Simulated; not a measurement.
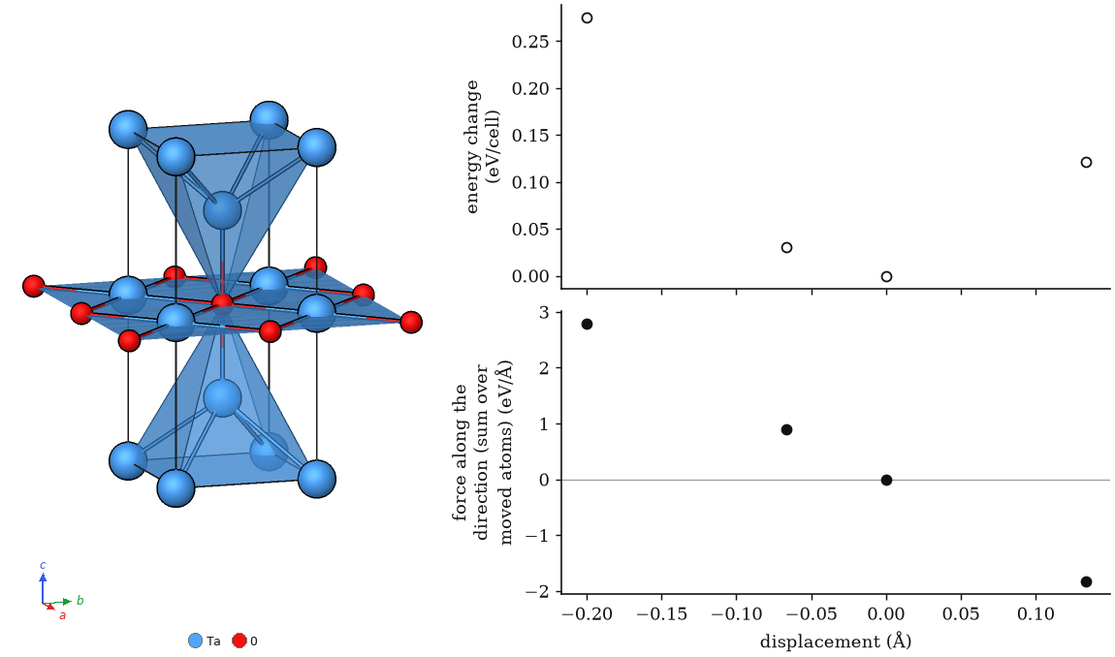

The figure shows the energy change and force along the direction (sum over moved atoms) against displacement for Ta₄O, space group P4/mmm (No. 123). The cell is drawn beside the plot.

Structure:
```xyz
5
Lattice="3.2547 0.0000 0.0000 0.0000 3.2547 0.0000 0.0000 0.0000 7.3954" Properties=species:S:1:pos:R:3 pbc="T T T"
Ta    0.0000    0.0000    3.6977
Ta    1.6274    1.6274    5.7899
Ta    1.6274    1.6274    1.6054
Ta    0.0000    0.0000    0.0000
O     1.6274    1.6274    3.6977
```

Method: one atom of a crystal moved along a line, all else fixed, by plane-wave density functional theory with PAW datasets, free energies less that of the undisturbed cell; scalar-relativistic. Level: PBE, no spin polarisation.

| setting | value |
| --- | --- |
| wave cutoff | 420 eV |
| k mesh | 14×14×8 |
| occupations | Gaussian |
| smearing width | 0.15 eV |
| k shift | (0, 0, 0) (mesh steps) |
| start | relaxed |
| moved atom | 4 |
| direction | (0.7071, 0.7071, 0) (Cartesian unit vector) |

Q: Does the undistorted structure sit at the bottom of the curve?

A: Yes: the energy rises on both sides of the starting structure, which is therefore a minimum along this path.

Q: How does the force along the direction (sum over moved atoms) vary with displacement?

A: It falls from 2.79 eV/Å at displacement −0.2000 Å to −1.83 eV/Å at 0.1333 Å, and changes sign near 0.00 Å.

Cost: 4 of the runs behind this (PBE single point; inputs of 5 atoms) took 21 to 59 s of wall time each, on one thread of Arm Neoverse V2. Launch command: `dft run input.yaml --threads 1 --pin off --max-ram 2560MiB --backend cpu --events-out ev --progress --plain --runs-dir out`. The hosts were shared, so the times are rough. The program was a development build.
